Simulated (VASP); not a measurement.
# Spin-resolved density of states of Al₂CoO₄

Al₂CoO₄ (space group Fd3̄m, No. 227); a = 8.088 Å. Computed with r²SCAN in VASP (7 × 7 × 7 k-points). Moments: Co 2.6 μB, all in one direction; whether another order lies lower isn't shown here. The curves are smoothed (Gaussian, σ = 0.1 eV). Projections count the spheres around the atoms.

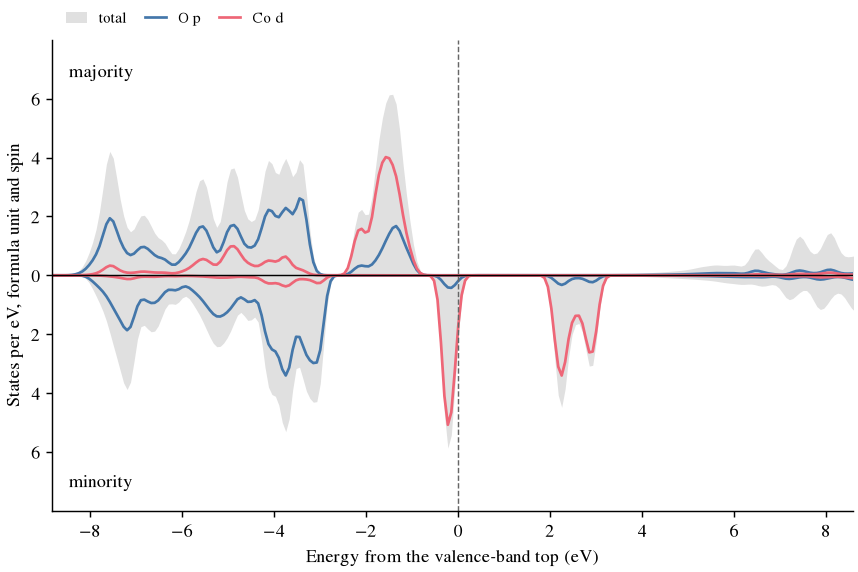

Filled majority states outnumber filled minority ones by 3.00 per formula unit: that is the net spin moment in μB. The gap is 2.1 eV wide, both spins counted. Averaged over filled and empty states, the Co d states of the two spins are centred at −2.5 and 0.9 eV, an exchange splitting of 3.4 eV.

r²SCAN as a rule gives too small a gap.

The run (VASP, SCF and DOS, r2SCAN, spin-polarised, Al2CoO4, 14 atoms, k-mesh 7×7×7, cutoff 520 eV) took 5.9 min on 8 MPI ranks of AMD EPYC 9R45 (Zen 5), shared host.
